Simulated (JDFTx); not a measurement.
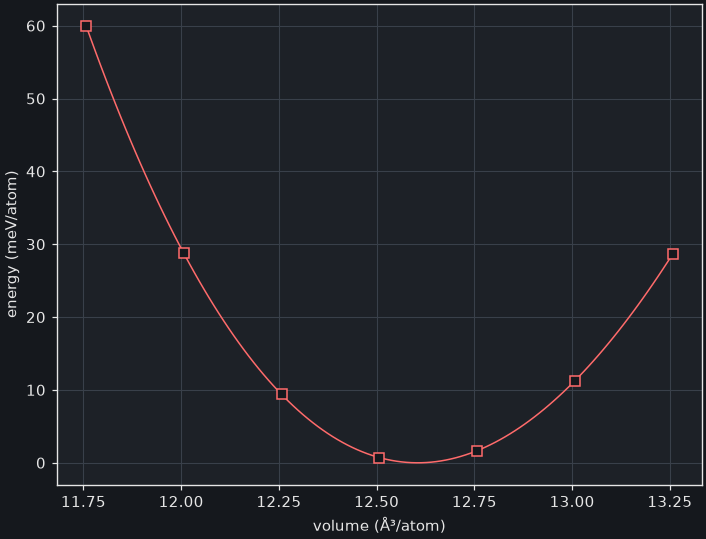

The picture above shows the energy against volume for Mo₂C, space group P-3m1 (No. 164).

Cell as given: a = 3.056 Å, b = 3.056 Å, c = 4.639 Å, α = 90.00°, β = 90.00°, γ = 120.00°; 3 atoms.

Computed with JDFTx 1.7.0 (patched build): plane-wave DFT, no spin polarisation; energies at scaled volumes of the given cell, shape and fractions fixed, counted from the fit's minimum, third-order Birch-Murnaghan fit. Level: PBE.

- k mesh: 10×10×6
- occupations: Fermi–Dirac
- smearing width: 0.05 eV
- potentials: PseudoDojo SR PBE 0.5 standard
- wave cutoff: 1116 eV
- density cutoff: 8925 eV

Q: How stiff is the solid, and where is its volume at rest?

A: A third-order Birch–Murnaghan fit gives V0 = 12.61 Å³/atom, B0 = 298 GPa and B′ = 4.3.

Limits of the calculation: shape and atomic fractions are frozen while scaling, which makes layered, chain and framework solids too stiff.

The computed values:

```csv
volume (Å³/atom),energy (meV/atom)
11.76,59.99
12.01,28.74
12.26,9.38
12.51,0.71
12.76,1.67
13.01,11.29
13.26,28.68
```
